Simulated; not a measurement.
# Reflectivity of LiCuO₂

LiCuO₂ (space group R3̄m, No. 166), a = 2.944 Å and c = 14.336 Å. The response was computed with PBE, from independent transitions between the bands, on a mesh of 16 × 16 × 16 k-points. The carriers enter as a Drude term with a damping of 0.10 eV, which is set by hand. The field points along the optic axis.

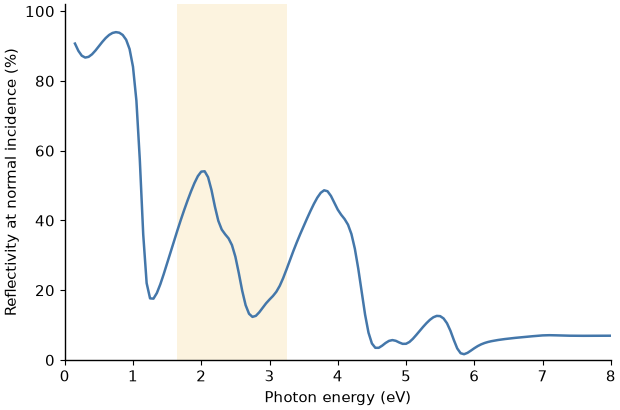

At 0.5 eV the metal reflects 90 % of the light. Within the visible range (shaded) the value runs between 12 and 54 %. The carriers alone would have a plasma energy of 3.0 eV; transitions between bands shape the curve as well.

Local fields are left out. The run says nothing on whether this crystal structure is the stable one.

Measured cost: 9.9 min on 2 threads of Arm Neoverse N1, shared host (SCF and optical response, PBE, LiCuO2, 4 atoms, k-mesh 12×12×12, cutoff 420 eV, dense mesh 16×16×16).
